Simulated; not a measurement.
# Al2GaH (triplet): correlated methods under varied settings at a displaced geometry (v2)

Aim: run Al2GaH (triplet) at one geometry under a spread of methods and options, and see what each costs and gives.

Method: the settings change from run to run; program: unnamed code, Gaussian basis.

34 further runs of the same task are left out: 2 for a known fault of the program, 16 that didn't finish, 16 set aside as unsound or not needed. Runs told in other sessions of the task aren't counted.

## Step 1: The system

The geometry is a PBE0/def2-TZVP stationary point (not a proven minimum) with its atoms shifted at random (size 0.100 Å). No spin-orbit coupling is included. The filled d shell of Ga may be among the frozen orbitals whatever the setting's name suggests.

4 atoms, charge 0, spin multiplicity 3.

Atoms are counted from 1 here; the program's logs count them from 0.

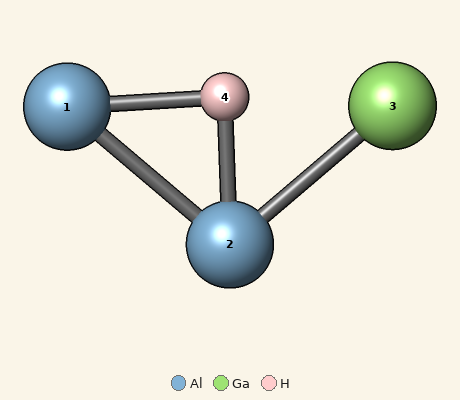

The structure; aluminium light blue, gallium green, hydrogen pink; atoms are numbered from 1 in the order of the file.

## Step 2: CCSD on ROHF/6-31G*

Contents of in.yaml:

```yaml
crystal:
  periodic: [false, false, false]
  atoms:
    - {symbol: Al, position_ang: [0.085065, 0.663861, 2.575945]}
    - {symbol: Al, position_ang: [-0.079809, -1.221435, 0.828114]}
    - {symbol: Ga, position_ang: [-0.003189, 0.207769, -1.327041]}
    - {symbol: H, position_ang: [0.079920, 0.553563, 0.673160]}
basis:
  gaussian: {orbitals: "6-31G*"}
magnetization: {spin_polarized: false, initial_magnetization: 2}
correlation: {method: ccsd, electrons: outside_noble_gas}
scf: {omitted_lower_state_checks: [cluster_reference]}
```

Launch:

```bash
> dft run in.yaml --threads 1 --pin off --events-out ev --progress --plain --max-ram 2393MiB
```

Output, shortened:

```text
Functional definition: HF
  name "HF"
  cite "Fock, Z. Phys. 61, 126 (1930) doi:10.1007/BF01340294"
  parent pbe
[...]
673 factors; integrals over basis functions are off by at most 7.5e-4 eV
[...]
mean field -65505.36189443 eV, -2407.2776484914 hartree, gradient 2.5e-6 eV, S^2 2.000000; 6 other end points of the search recorded, 0 dependent functions left out
24 core orbitals not correlated: weight in the atoms' cores, before any rotation towards them, 1.000 or more for the frozen orbitals, at most 0.000 for the correlated occupied ones
reference -65505.36189443 eV, -2407.2776484914 hartree; 6, 4 occupied and 45, 47 virtual orbitals, 673 factors
second order -4.11081609 eV of doubles, -0.08049151 eV of singles
cycle   1  -4.81960268 eV  change   -6.2e-1 eV  update   1.0e-1
[...]
cycle  14  -5.17666313 eV  change    1.2e-5 eV  update   8.7e-6
Total energy: -65510.53855757 eV, -2407.4678873526 hartree
Checks for a lower state left out: cluster_reference
```

Wall time 4.3 s (1 thread of Arm Neoverse V1, shared host).

From the report: correlation -5.1767 eV; T1 0.036; largest double amplitude 0.08.

## Step 3: MP2 on ROHF/STO-3G

Changes to in.yaml since step 2:

```diff
@@ -8,5 +8,4 @@
 basis:
-  gaussian: {orbitals: "6-31G*"}
+  gaussian: {orbitals: STO-3G}
 magnetization: {spin_polarized: false, initial_magnetization: 2}
-correlation: {method: ccsd, electrons: outside_noble_gas}
-scf: {omitted_lower_state_checks: [cluster_reference]}
+correlation: {method: mp2, electrons: all}
```

Same command.

Output, shortened:

```text
Functional definition: HF
  name "HF"
  cite "Fock, Z. Phys. 61, 126 (1930) doi:10.1007/BF01340294"
  parent pbe
[...]
372 factors; integrals over basis functions are off by at most 9.6e-5 eV
[...]
mean field -64748.44278087 eV, -2379.4613841260 hartree, gradient 2.5e-6 eV, S^2 2.000000; 12 other end points of the search recorded, 0 dependent functions left out
[...]
reference -64748.44278087 eV, -2379.4613841260 hartree; 30, 28 occupied and 7, 9 virtual orbitals, 372 factors
second order -2.53085301 eV of doubles, -0.01319700 eV of singles
Total energy: -64750.98683088 eV, -2379.5548762397 hartree
```

Wall time 11 s (1 thread of Arm Neoverse V1, shared host).

## Step 4: BCCD(T) on ROHF/cc-pVDZ

Changes to in.yaml since step 3:

```diff
@@ -8,4 +8,6 @@
 basis:
-  gaussian: {orbitals: STO-3G}
+  gaussian: {orbitals: cc-pVDZ, fitting: {mean_field: def2-universal-jkfit}}
 magnetization: {spin_polarized: false, initial_magnetization: 2}
-correlation: {method: mp2, electrons: all}
+hamiltonian: {pseudopotentials: {relativity: scalar}}
+correlation: {method: bccd_t, electrons: outside_noble_gas, diis_vectors: 2}
+scf: {omitted_lower_state_checks: [cluster_reference]}
```

Launched as before.

Output, shortened:

```text
Functional definition: HF
  name "HF"
  cite "Fock, Z. Phys. 61, 126 (1930) doi:10.1007/BF01340294"
  parent pbe
[...]
540 factors; integrals over basis functions are off by at most 2.0e-1 eV
[...]
mean field -65943.67942409 eV, -2423.3855206041 hartree, gradient 2.8e-6 eV, S^2 2.000000; 6 other end points of the search recorded, 0 dependent functions left out
24 core orbitals not correlated: weight in the atoms' cores, before any rotation towards them, 1.000 or more for the frozen orbitals, at most 0.000 for the correlated occupied ones
reference -65943.67942409 eV, -2423.3855206041 hartree; 6, 4 occupied and 38, 40 virtual orbitals, 540 factors
second order -4.46257907 eV of doubles, -0.08247604 eV of singles
cycle   1  -5.24378820 eV  change   -6.9e-1 eV  update   1.0e-1
[...]
cycle  22  -5.54873487 eV  change    6.3e-7 eV  update   1.2e-5
perturbative correction -0.31823603 eV, -0.0116949585 hartree
Total energy: -65949.54639500 eV, -2423.6011278080 hartree
Relativity: scalar
Checks for a lower state left out: cluster_reference
```

Run time: 4.8 s. Hardware: 1 thread of Arm Neoverse V1, shared host.

From the report: correlation -5.8670 eV; largest double amplitude 0.07.

## Step 5: HF (ROHF)/cc-pVDZ

Contents of in.yaml:

```yaml
crystal:
  periodic: [false, false, false]
  atoms:
    - {symbol: Al, position_ang: [0.085065, 0.663861, 2.575945]}
    - {symbol: Al, position_ang: [-0.079809, -1.221435, 0.828114]}
    - {symbol: Ga, position_ang: [-0.003189, 0.207769, -1.327041]}
    - {symbol: H, position_ang: [0.079920, 0.553563, 0.673160]}
basis:
  gaussian: {orbitals: cc-pVDZ}
magnetization: {spin_polarized: false, initial_magnetization: 2}
hamiltonian: {xc: hf}
output: {forces: true, orbitals: {seedname: orbitals}}
```

Same command.

Output, shortened:

```text
Functional definition: HF
  name "HF"
  cite "Fock, Z. Phys. 61, 126 (1930) doi:10.1007/BF01340294"
  parent pbe
[...]
730 factors; integrals over basis functions are off by at most 1.1e-3 eV
[...]
mean field -65512.97677167 eV, -2407.5574900683 hartree, gradient 9.1e-6 eV, S^2 2.000000; 0 other end points of the search recorded, 0 dependent functions left out
[...]
reference -65512.97677167 eV, -2407.5574900683 hartree; 30, 28 occupied and 38, 40 virtual orbitals, 730 factors
Total energy: -65512.97677167 eV, -2407.5574900683 hartree
Atom 0 at     0.085065     0.663861     2.575945 Å, force     0.025387     0.339554     0.427857 eV/Å
Atom 1 at    -0.079809    -1.221435     0.828114 Å, force    -0.074889    -0.928115     0.028643 eV/Å
Atom 2 at    -0.003189     0.207769    -1.327041 Å, force    -0.000015     0.171594    -0.470542 eV/Å
Atom 3 at     0.079920     0.553563     0.673160 Å, force     0.049516     0.416968     0.014042 eV/Å
Dipole moment:     0.003985     0.098347    -0.151035 e Å
```

It took 3.3 s on 1 thread of Arm Neoverse V1, shared host.

## Step 6: CCSD on ROHF/cc-pVDZ

Changes to in.yaml since step 5:

```diff
@@ -10,3 +10,2 @@
 magnetization: {spin_polarized: false, initial_magnetization: 2}
-hamiltonian: {xc: hf}
-output: {forces: true, orbitals: {seedname: orbitals}}
+correlation: {method: ccsd, electrons: outside_noble_gas}
```

The command is unchanged.

Output, shortened:

```text
Functional definition: HF
  name "HF"
  cite "Fock, Z. Phys. 61, 126 (1930) doi:10.1007/BF01340294"
  parent pbe
[...]
730 factors; integrals over basis functions are off by at most 1.1e-3 eV
[...]
mean field -65512.97677167 eV, -2407.5574900682 hartree, gradient 2.5e-6 eV, S^2 2.000000; 10 other end points of the search recorded, 0 dependent functions left out
[...]
determinant -65512.97677167 eV, -2407.5574900682 hartree, with singles and doubles -65518.53719520 eV, -2407.7618318640 hartree
determinant -65511.69354219 eV, -2407.5103322547 hartree, with singles and doubles -65517.19552764 eV, -2407.7125264905 hartree
determinant -65511.52802774 eV, -2407.5042497109 hartree, with singles and doubles -65516.94121997 eV, -2407.7031808563 hartree
determinant -65510.97299898 eV, -2407.4838527801 hartree, with singles and doubles -65516.87285330 eV, -2407.7006684274 hartree
determinant -65510.88204241 eV, -2407.4805101878 hartree, with singles and doubles -65516.66147325 eV, -2407.6929003537 hartree
24 core orbitals not correlated: weight in the atoms' cores, before any rotation towards them, 1.000 or more for the frozen orbitals, at most 0.000 for the correlated occupied ones
reference -65512.97677167 eV, -2407.5574900682 hartree; 6, 4 occupied and 38, 40 virtual orbitals, 730 factors
second order -4.46656835 eV of doubles, -0.08285816 eV of singles
cycle   1  -5.56005829 eV  change    3.7e-4 eV  update   1.9e-3
[...]
cycle   9  -5.56033272 eV  change   -6.9e-6 eV  update   9.9e-6
Total energy: -65518.53710439 eV, -2407.7618285268 hartree
```

Run time: 16 s. Hardware: 1 thread of Arm Neoverse V1, shared host.

From the report: correlation -5.5603 eV; T1 0.033; largest double amplitude 0.08.

## Step 7: HF (UHF)/def2-SVP

Changes to in.yaml since step 6:

```diff
@@ -8,4 +8,5 @@
 basis:
-  gaussian: {orbitals: cc-pVDZ}
-magnetization: {spin_polarized: false, initial_magnetization: 2}
-correlation: {method: ccsd, electrons: outside_noble_gas}
+  gaussian: {orbitals: def2-SVP, fitting: {mean_field: def2-universal-jkfit}}
+magnetization: {spin_polarized: true, initial_magnetization: 2}
+hamiltonian: {xc: hf, pseudopotentials: {relativity: none}}
+output: {forces: true, orbitals: {seedname: orbitals}}
```

The command is unchanged.

Output, shortened:

```text
Functional definition: HF
  name "HF"
  cite "Fock, Z. Phys. 61, 126 (1930) doi:10.1007/BF01340294"
  parent pbe
[...]
540 factors; integrals over basis functions are off by at most 2.1e-1 eV
[...]
mean field -65502.89642977 eV, -2407.1870443362 hartree, gradient 2.6e-5 eV, S^2 2.208961; 0 other end points of the search recorded, 0 dependent functions left out
[...]
reference -65502.89642977 eV, -2407.1870443362 hartree; 30, 28 occupied and 43, 45 virtual orbitals, 540 factors
Total energy: -65502.89642977 eV, -2407.1870443362 hartree
Atom 0 at     0.085065     0.663861     2.575945 Å, force     0.013666     0.193877     0.204295 eV/Å
Atom 1 at    -0.079809    -1.221435     0.828114 Å, force    -0.055305    -0.671012     0.027364 eV/Å
Atom 2 at    -0.003189     0.207769    -1.327041 Å, force    -0.004268     0.084537    -0.352449 eV/Å
Atom 3 at     0.079920     0.553563     0.673160 Å, force     0.045907     0.392598     0.120789 eV/Å
Dipole moment:     0.009141     0.162312    -0.137245 e Å
```

Run time: 5.5 s. Hardware: 1 thread of Arm Neoverse V1, shared host.

From the report: ⟨S²⟩ of the determinant 2.209 (pure triplet: 2.00).

## Step 8: BCCD(T) on ROHF/6-31G

Contents of in.yaml:

```yaml
crystal:
  periodic: [false, false, false]
  atoms:
    - {symbol: Al, position_ang: [0.085065, 0.663861, 2.575945]}
    - {symbol: Al, position_ang: [-0.079809, -1.221435, 0.828114]}
    - {symbol: Ga, position_ang: [-0.003189, 0.207769, -1.327041]}
    - {symbol: H, position_ang: [0.079920, 0.553563, 0.673160]}
basis:
  gaussian: {orbitals: 6-31G, fitting: {mean_field: def2-universal-jkfit}}
magnetization: {spin_polarized: false, initial_magnetization: 2}
correlation: {method: bccd_t, electrons: valence}
output: {forces: true}
```

The command is unchanged.

Output, shortened:

```text
Functional definition: HF
  name "HF"
  cite "Fock, Z. Phys. 61, 126 (1930) doi:10.1007/BF01340294"
  parent pbe
[...]
540 factors; integrals over basis functions are off by at most 3.3e-2 eV
[...]
mean field -65503.47467023 eV, -2407.2082942811 hartree, gradient 3.0e-6 eV, S^2 2.000000; 11 other end points of the search recorded, 0 dependent functions left out
[...]
determinant -65503.47467023 eV, -2407.2082942811 hartree, with singles and doubles -65511.41247837 eV, -2407.5000033500 hartree
determinant -65502.12907220 eV, -2407.1588444655 hartree, with singles and doubles -65510.02348817 eV, -2407.4489589014 hartree
determinant -65502.04187128 eV, -2407.1556398909 hartree, with singles and doubles -65509.79469210 eV, -2407.4405508011 hartree
determinant -65501.48751629 eV, -2407.1352677208 hartree, with singles and doubles -65509.80628838 eV, -2407.4409769565 hartree
[...]
19 core orbitals not correlated: weight in the atoms' cores, before any rotation towards them, 1.000 or more for the frozen orbitals, at most 0.000 for the correlated occupied ones
reference -65503.47467023 eV, -2407.2082942811 hartree; 11, 9 occupied and 27, 29 virtual orbitals, 540 factors
second order -7.41744010 eV of doubles, -0.06530020 eV of singles
cycle   1  -7.92470538 eV  change    1.3e-2 eV  update   1.0e-2
[...]
cycle  17  -7.91809139 eV  change    1.8e-7 eV  update   3.0e-7
perturbative correction -0.24339922 eV, -0.0089447564 hartree
[...]
Total energy: -65511.63616084 eV, -2407.5082235289 hartree
Atom 0 at     0.085065     0.663861     2.575945 Å, force     0.040466     0.483540     0.758275 eV/Å
Atom 1 at    -0.079809    -1.221435     0.828114 Å, force    -0.110850    -1.362113     0.054580 eV/Å
Atom 2 at    -0.003189     0.207769    -1.327041 Å, force     0.006787     0.254870    -0.614405 eV/Å
Atom 3 at     0.079920     0.553563     0.673160 Å, force     0.063597     0.623703    -0.198449 eV/Å
Dipole moment:     0.009591     0.126801    -0.113894 e Å
```

Wall time 21 s (1 thread of Arm Neoverse V1, shared host).

From the report: correlation -8.1615 eV; largest double amplitude 0.09.

[end of part 1 of 2]
